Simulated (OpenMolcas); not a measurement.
# Rh³⁺ among point charges: CASSCF and CASPT2 levels and susceptibility, part 2 of 2

Aim: the splitting of the states of Rh³⁺ in the field of 5 point charges, its lowest levels with spin-orbit coupling and its magnetic susceptibility.

OpenMolcas 26.06; ANO-RCC-VTZP, DKH2, active space 6 electrons in 5 orbitals (4d), orbitals: per spin and parity. Surroundings: 5 point charges of -2 e arranged as a square pyramid (C4v), 1.93 Å from the ion, with the axial distance 2.084 Å. Earlier steps stand in the parts before.

### 6 State interaction with spin-orbit coupling

Input file a.inp:

```
&RASSI
NrOfJobIphs=3 5 45 50
1 2 3 4 5
1 2 3 4 5 6 7 8 9 10 11 12 13 14 15 16 17 18 19 20 21 22 23 24 25 26 27
28 29 30 31 32 33 34 35 36 37 38 39 40 41 42 43 44 45
1 2 3 4 5 6 7 8 9 10 11 12 13 14 15 16 17 18 19 20 21 22 23 24 25 26 27
28 29 30 31 32 33 34 35 36 37 38 39 40 41 42 43 44 45 46 47 48 49 50
IphNames
JOB001
JOB002
JOB003
EJob
SpinOrbit
DIPRint=1.0
SOCoupling=1000.0
Subsets=2
Property=9
'ANGMOM' 1 'ANGMOM' 2 'ANGMOM' 3 'MLTPL  1' 1 'MLTPL  1' 2 'MLTPL  1' 3
'AMFI' 1 'AMFI' 2 'AMFI' 3
SOProperty=3
'ANGMOM' 1 'ANGMOM' 2 'ANGMOM' 3
```

The run is started by

```console
$ OMP_NUM_THREADS=1 MOLCAS_MEM=1689 MOLCAS_PROJECT=a pymolcas a.inp > a.log
```

Standard output:

```text
SPIN-FREE ENERGIES:
  (Shifted by EMIN (a.u.) =      -4786.7749961594)

 SF State       Relative EMIN(au)   Rel lowest level(eV)    D:o, cm**(-1)      L_eff

     1             0.0000000000        0.0000000000              0.0000         1.8
     2             0.0201060932        0.5471146674           4412.7774         1.9
     3             0.0201060932        0.5471146674           4412.7774         1.9
     4             0.0579140308        1.5759210601          12710.6606         2.0
     6             0.0665344239        1.8104939062          14602.6181         3.7
     7             0.0688711521        1.8740795219          15115.4707         3.9
     8             0.0688711554        1.8740796110          15115.4714         3.9
     9             0.0709089916        1.9295319580          15562.7248         4.0
    10             0.0871663282        2.3719166231          19130.7977         4.1
    11             0.0871663366        2.3719168520          19130.7996         4.1
    12             0.0959551057        2.6110714445          21059.7115         4.7
     5             0.0994490549        2.7061466445          21826.5447         2.0
    13             0.0996106165        2.7105429591          21862.0033         3.7
    14             0.1002779730        2.7287026540          22008.4711         3.4
    15             0.1002779730        2.7287026540          22008.4711         3.4
    16             0.1094131288        2.9772829084          24013.4061         4.0
    17             0.1094131317        2.9772829881          24013.4068         4.0
    18             0.1098822358        2.9900479594          24116.3632         3.9
    19             0.1108478919        3.0163248010          24328.3002         3.6
    51             0.1120963533        3.0502971672          24602.3058         3.6
    20             0.1156693177        3.1475224808          25386.4809         3.5
    21             0.1156693205        3.1475225582          25386.4815         3.5
    52             0.1163176243        3.1651638024          25528.7677         5.2
    53             0.1174200260        3.1951616807          25770.7169         4.7
    54             0.1174200260        3.1951616807          25770.7169         4.7
    22             0.1199263551        3.2633623688          26320.7926         4.1
    23             0.1202263163        3.2715247300          26386.6265         3.5
    55             0.1224547193        3.3321626652          26875.7044         5.5
    56             0.1275377003        3.4704776242          27991.2898         4.4
    57             0.1321131487        3.5949819188          28995.4846         4.8
    58             0.1321131645        3.5949823466          28995.4881         4.8
    24             0.1358376478        3.6963307012          29812.9177         2.4
    25             0.1358376486        3.6963307224          29812.9178         2.4
    59             0.1368244125        3.7231819358          30029.4875         5.0
    26             0.1401619559        3.8140011180          30761.9936         2.4
    60             0.1437972304        3.9129219774          31559.8441         4.9
    61             0.1481123229        4.0303416259          32506.8975         5.4
    62             0.1481123370        4.0303420112          32506.9006         5.4
    27             0.1512274913        4.1151096762          33190.5979         3.7
    28             0.1533436606        4.1726935762          33655.0434         3.7
Eigenvalues of complex Hamiltonian:
   -----------------------------------
  (Shifted by EMIN (a.u.) =      -4786.7749961594)

 SO State       Relative EMIN(au)   Rel lowest level(eV)    D:o, cm**(-1)     J-value

     1            -0.0032926463        0.0000000000              0.0000         3.4
     2            -0.0029002929        0.0106764787             86.1116         3.2
     3            -0.0029002929        0.0106764782             86.1116         3.2
     4            -0.0017445984        0.0421245273            339.7572         2.6
     5            -0.0017304545        0.0425094024            342.8615         2.6
     6             0.0154209151        0.5092219470           4107.1520         2.2
     7             0.0154209151        0.5092219470           4107.1520         2.2
     8             0.0170387348        0.5532450627           4462.2224         2.4
     9             0.0171986435        0.5575963996           4497.3183         2.5
    10             0.0189701468        0.6058014623           4886.1183         2.6
    11             0.0189701469        0.6058014640           4886.1183         2.6
    12             0.0203759896        0.6440563921           5194.6651         2.7
    13             0.0214458343        0.6731683504           5429.4689         2.0
    14             0.0227666597        0.7091098392           5719.3566         1.8
    15             0.0227666597        0.7091098394           5719.3566         1.8
    16             0.0545125434        1.5729593443          12686.7727         1.7
    17             0.0548592511        1.5823937409          12762.8662         1.6
    18             0.0559777056        1.6128284363          13008.3386         2.3
    19             0.0559777055        1.6128284340          13008.3386         2.3
    20             0.0565426829        1.6282022521          13132.3368         2.2
    21             0.0588383191        1.6906696969          13636.1707         3.9
    22             0.0600970645        1.7249219032          13912.4334         3.7
    23             0.0600970654        1.7249219275          13912.4336         3.7
    24             0.0618154816        1.7716824158          14289.5824         3.5
    25             0.0675896868        1.9288065426          15556.8739         3.2
    26             0.0681755979        1.9447499966          15685.4665         3.0
    27             0.0681755983        1.9447500061          15685.4666         3.0
    28             0.0682652188        1.9471887062          15705.1361         2.9
    29             0.0734125272        2.0872541019          16834.8397         2.4
    30             0.0750208667        2.1310192485          17187.8294         2.5
    31             0.0750208681        2.1310192873          17187.8297         2.5
    32             0.0753089818        2.1388592603          17251.0633         2.3
    33             0.0796424341        2.2567785059          18202.1462         2.2
    34             0.0837763192        2.3692672504          19109.4291         2.3
    35             0.0857039940        2.4217219518          19532.5048         2.7
    36             0.0857039994        2.4217220998          19532.5060         2.7
    37             0.0878004879        2.4787704570          19992.6320         3.1
    38             0.0892064199        2.5170278160          20301.1984         2.0
    39             0.0942968637        2.6555458502          21418.4217         3.8
    40             0.0943663980        2.6574379737          21433.6827         3.0
    41             0.0943664000        2.6574380284          21433.6832         3.0
Weights of the five most important spin-orbit-free states for each spin-orbit state.

 SO State  Total energy (au)           Spin-free states, spin, and weights
 -------------------------------------------------------------------------------------------------------
    1        -0.003293       1 2.0  0.9191    2 2.0  0.0311    3 2.0  0.0311    9 1.0  0.0086   22 1.0  0.0018
    2        -0.002900       1 2.0  0.9264    3 2.0  0.0315    2 2.0  0.0257    9 1.0  0.0063    8 1.0  0.0027
    3        -0.002900       1 2.0  0.9264    2 2.0  0.0315    3 2.0  0.0257    9 1.0  0.0063    7 1.0  0.0027
    4        -0.001745       1 2.0  0.9523    2 2.0  0.0185    3 2.0  0.0185   14 1.0  0.0019   15 1.0  0.0019
    5        -0.001730       1 2.0  0.9536    3 2.0  0.0181    2 2.0  0.0181   14 1.0  0.0020   15 1.0  0.0020
    6         0.015421       3 2.0  0.4913    2 2.0  0.4870    6 1.0  0.0080    4 2.0  0.0036   19 1.0  0.0032
    7         0.015421       2 2.0  0.4913    3 2.0  0.4870    6 1.0  0.0080    4 2.0  0.0036   19 1.0  0.0032
    8         0.017039       2 2.0  0.4637    3 2.0  0.4637    1 2.0  0.0383    6 1.0  0.0117    7 1.0  0.0038
    9         0.017199       3 2.0  0.4675    2 2.0  0.4675    1 2.0  0.0368    4 2.0  0.0080   19 1.0  0.0035
   10         0.018970       3 2.0  0.5028    2 2.0  0.4365    1 2.0  0.0352    8 1.0  0.0065   10 1.0  0.0039
   11         0.018970       2 2.0  0.5028    3 2.0  0.4365    1 2.0  0.0352    7 1.0  0.0065   11 1.0  0.0039
   12         0.020376       2 2.0  0.4922    3 2.0  0.4922    7 1.0  0.0029    8 1.0  0.0029    4 2.0  0.0020
```

Time for these steps: 25 s (1 thread of Arm Neoverse V2, shared host).

States without spin-orbit coupling:

```
  state  degeneracy  E (cm-1)  free-ion L (%)
quintet           1         0         D (100)
quintet           2      4413         D (100)
quintet           1     12711         D (100)
triplet           1     14603          G (38)
triplet           2     15115          H (43)
triplet           1     15563          H (48)
triplet           2     19131          H (61)
triplet           1     21060          H (74)
quintet           1     21827         D (100)
triplet           1     21862          G (41)
triplet           2     22008          G (39)
triplet           2     24013          H (58)
triplet           1     24116          H (49)
triplet           1     24328          F (50)
singlet           1     24602          D (45)
triplet           2     25386          F (48)
singlet           1     25529          I (64)
singlet           2     25771          I (47)
triplet           1     26321          H (65)
triplet           1     26387          G (77)
singlet           1     26876          I (83)
singlet           1     27991          G (63)
singlet           2     28995          I (51)
triplet           2     29813          P (53)
```

With spin-orbit coupling:

```json
{"E (cm-1)": "0.0", "Degeneracy": "1", "2S+1": "5", "g": ""}
{"E (cm-1)": "86.1", "Degeneracy": "2", "2S+1": "5", "g": "0.00 0.00 3.94"}
{"E (cm-1)": "339.8", "Degeneracy": "1", "2S+1": "5", "g": ""}
{"E (cm-1)": "342.9", "Degeneracy": "1", "2S+1": "5", "g": ""}
{"E (cm-1)": "4107", "Degeneracy": "2", "2S+1": "5", "g": "0.00 0.00 9.95"}
{"E (cm-1)": "4462", "Degeneracy": "1", "2S+1": "5", "g": ""}
{"E (cm-1)": "4497", "Degeneracy": "1", "2S+1": "5", "g": ""}
{"E (cm-1)": "4886", "Degeneracy": "2", "2S+1": "5", "g": "0.00 0.00 2.12"}
{"E (cm-1)": "5195", "Degeneracy": "1", "2S+1": "5", "g": ""}
{"E (cm-1)": "5429", "Degeneracy": "1", "2S+1": "5", "g": ""}
{"E (cm-1)": "5719", "Degeneracy": "2", "2S+1": "5", "g": "0.00 0.00 5.90"}
{"E (cm-1)": "12687", "Degeneracy": "1", "2S+1": "5", "g": ""}
{"E (cm-1)": "12763", "Degeneracy": "1", "2S+1": "5", "g": ""}
{"E (cm-1)": "13008", "Degeneracy": "2", "2S+1": "5", "g": "0.00 0.00 4.08"}
{"E (cm-1)": "13132", "Degeneracy": "1", "2S+1": "5", "g": ""}
{"E (cm-1)": "13636", "Degeneracy": "1", "2S+1": "3", "g": ""}
{"E (cm-1)": "13912", "Degeneracy": "2", "2S+1": "3", "g": "0.00 0.00 1.85"}
{"E (cm-1)": "14290", "Degeneracy": "1", "2S+1": "3", "g": ""}
{"E (cm-1)": "15557", "Degeneracy": "1", "2S+1": "3", "g": ""}
{"E (cm-1)": "15685", "Degeneracy": "2", "2S+1": "3", "g": "0.00 0.00 1.29"}
{"E (cm-1)": "15705", "Degeneracy": "1", "2S+1": "3", "g": ""}
{"E (cm-1)": "16835", "Degeneracy": "1", "2S+1": "3", "g": ""}
{"E (cm-1)": "17188", "Degeneracy": "2", "2S+1": "3", "g": "0.00 0.00 0.02"}
{"E (cm-1)": "17251", "Degeneracy": "1", "2S+1": "3", "g": ""}
```

The table of states holds 24 of 76 computed; the rest, higher up, is left out. Principal g values are given for doublets only; a zero marks a field direction without first-order Zeeman splitting.

Powder χT (cm³ K/mol): 0.13 at 2 K, 0.33 at 5 K, 0.66 at 10 K, 1.31 at 20 K, 2.71 at 50 K, 3.41 at 100 K, 3.62 at 150 K, 3.73 at 200 K, 3.78 at 250 K, 3.81 at 300 K.

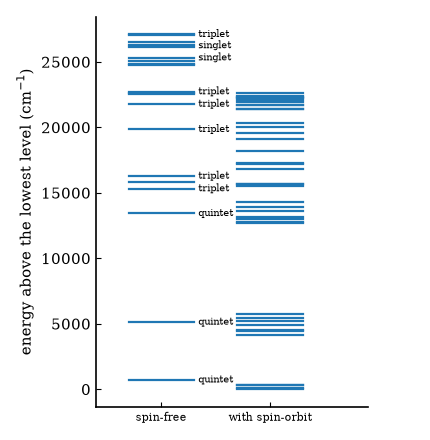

The states in the field without (left) and with (right) spin-orbit coupling.

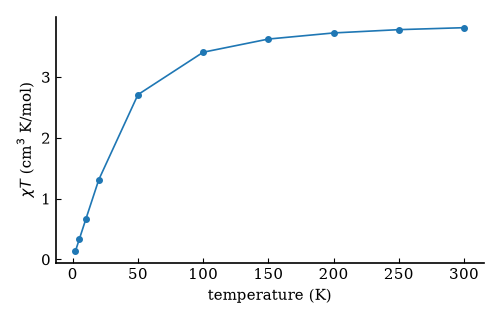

χT against temperature.

Orbitals of the lowest block (energies include the constant potential of the surroundings):

| shell | space | energy (hartree) | mean occupation | ⟨r²⟩ (bohr²) |
| --- | --- | --- | --- | --- |
| 1s | inactive | -856.2071 | 2.000 | 0.00140 |
| 2s | inactive | -126.1024 | 2.000 | 0.0236 |
| 2p | inactive | -112.7103 | 6.000 | 0.0187 |
| 3s | inactive | -22.8088 | 2.000 | 0.172 |
| 3p | inactive | -18.2775 | 6.000 | 0.175 |
| 3d | inactive | -11.0130 | 10.000 | 0.163 |
| 4s | inactive | -2.4220 | 2.000 | 1.08 |
| 4p | inactive | -1.0194 | 6.000 | 1.30 |
| 4d | RAS2 |  | 6.000 | 2.65 |

### 7 CASPT2: IPEA 0.25, imaginary shift 0.1 (closed shells correlated: 4s 4p)

Input file a.inp:

```
>>> COPY JOB001 $Project.JobIph
&CASPT2
Multistate=5 1 2 3 4 5
NoMult
Frozen=14
IPEA=0.25
Imaginary=0.1
MaxIter=60
WThr=0.0 0.3 0.05
PrWF=0.5
NoMix
>>> COPY JOB002 $Project.JobIph
&CASPT2
Multistate=45 1 2 3 4 5 6 7 8 9 10 11 12 13 14 15 16 17 18 19 20 21 22
23 24 25 26 27 28 29 30 31 32 33 34 35 36 37 38 39 40 41 42 43 44 45
NoMult
Frozen=14
IPEA=0.25
Imaginary=0.1
MaxIter=60
WThr=0.0 0.3 0.05
PrWF=0.5
NoMix
>>> COPY JOB003 $Project.JobIph
&CASPT2
Multistate=50 1 2 3 4 5 6 7 8 9 10 11 12 13 14 15 16 17 18 19 20 21 22
23 24 25 26 27 28 29 30 31 32 33 34 35 36 37 38 39 40 41 42 43 44 45 46
47 48 49 50
NoMult
Frozen=14
IPEA=0.25
Imaginary=0.1
MaxIter=60
WThr=0.0 0.3 0.05
PrWF=0.5
NoMix
```

Standard output, cut to the lines that bear on the results:

```text
[...]
      Active orbitals                            5
[...]
      E2 (Variational):          -0.4341388026
      Total energy:           -4787.2091349620
[...]
::    CASPT2 Root  1     Total energy:  -4787.20913496
::    CASPT2 Root  2     Total energy:  -4787.17705104
[...]
::    CASPT2 Root 27     Total energy:  -4787.02146310
::    CASPT2 Root 28     Total energy:  -4787.02146314
::    CASPT2 Root 29     Total energy:  -4787.00460903
::    CASPT2 Root 30     Total energy:  -4787.00236988
```

This run took 28 s in all on 1 thread of Arm Neoverse V2, shared host.

SS-CASPT2: lowest energy less the reference's lowest, -0.4341 hartree; reference weights 0.865 to 0.934.

States without spin-orbit coupling:

| state | degeneracy | E (cm-1) | free-ion L (%) |
| --- | --- | --- | --- |
| quintet | 1 | 0 | D (100) |
| quintet | 2 | 7043 | D (100) |
| triplet | 1 | 13963 | H (48) |
| triplet | 2 | 14503 | H (43) |
| triplet | 1 | 15329 | G (38) |
| quintet | 1 | 15499 | D (100) |
| triplet | 2 | 18159 | H (61) |
| triplet | 1 | 18708 | H (74) |
| triplet | 2 | 20444 | G (39) |
| triplet | 1 | 21050 | F (50) |
| triplet | 1 | 21079 | H (49) |
| singlet | 1 | 21505 | D (45) |
| singlet | 1 | 22289 | I (64) |
| triplet | 1 | 22645 | G (41) |
| triplet | 1 | 22781 | G (77) |
| triplet | 2 | 23347 | H (58) |
| singlet | 1 | 23528 | I (83) |
| triplet | 2 | 24004 | F (48) |
| singlet | 2 | 24225 | I (51) |
| singlet | 1 | 24573 | I (66) |
| quintet | 1 | 24858 | D (100) |
| triplet | 1 | 25172 | H (65) |
| singlet | 2 | 25581 | I (47) |
| singlet | 1 | 26581 | G (63) |

With spin-orbit coupling:

```tsv
E (cm-1)	Degeneracy	2S+1	g
0	1	5	
81	2	5	0.00 0.00 3.97
310	1	5	
310	1	5	
6580	2	5	0.00 0.00 9.91
6810	1	5	
6880	1	5	
7270	2	5	0.00 0.00 2.01
7680	1	5	
7780	1	5	
8180	2	5	0.00 0.00 5.95
12950	1	3	
13230	2	3	0.00 0.00 0.73
13500	1	3	
14610	1	3	
14640	1	3	
15010	2	3	0.00 0.00 0.75
15360	1	5	
15520	1	5	
15680	2	5	0.00 0.00 3.99
15920	1	5	
15990	1	3	
16630	1	3	
16660	2	3	0.00 0.00 2.17
```

Powder χT (cm³ K/mol): 0.13 at 2 K, 0.32 at 5 K, 0.64 at 10 K, 1.27 at 20 K, 2.56 at 50 K, 3.17 at 100 K, 3.35 at 150 K, 3.44 at 200 K, 3.49 at 250 K, 3.51 at 300 K.

### 8 The methods side by side

A. CASSCF
B. SS-CASPT2, IPEA 0.25, imaginary shift 0.1 (closed shells correlated: 4s 4p)

```csv
method,ground state,first state of that spin (cm-1),first gap with spin-orbit (cm-1),χT at 300 K
A,quintet,quintet 4413,86.1,3.81
B,quintet,quintet 7043,80.9,3.51
```

### 9 Results

This closing draws on all 2 parts.

| quantity | value |
| --- | --- |
| method | SS-CASPT2, IPEA 0.25, imaginary shift 0.1 (closed shells correlated: 4s 4p) |
| spin-free ground state | quintet, 1-fold in its orbital part |
| first state of the same spin within the active space | quintet at 7040 cm⁻¹ |
| lowest level | 1-fold |
| next level | 80.9 cm⁻¹ |
| χT at 300 K | 3.51 cm³ K/mol |
| effective moment at 300 K | 5.30 μB |

Cost by method:

| method | time of its own steps | time with the reference |
| --- | --- | --- |
| A. CASSCF | 25 s | 25 s |
| B. SS-CASPT2, IPEA 0.25, imaginary shift 0.1, +4s 4p | 28 s | 53 s |

Times are of one thread on a shared host.

What this shows: The spin-free ground state (quintet) comes to 100 % from free-ion D terms and keeps the highest spin of the shell. χT at 300 K is 3.51, against 3.01 cm³ K/mol for the spin alone, so orbital moment adds to it. An active space of the d shell alone favours high spin; real ions in strong fields can be low spin. The field of point charges can differ much from that of real complexes. With metal d orbitals alone active, the gaps between spin states are rough; where two lie within a few thousand cm-1, their order is open. Point charges carry no covalency, so the field is a model and not that of real ligands.
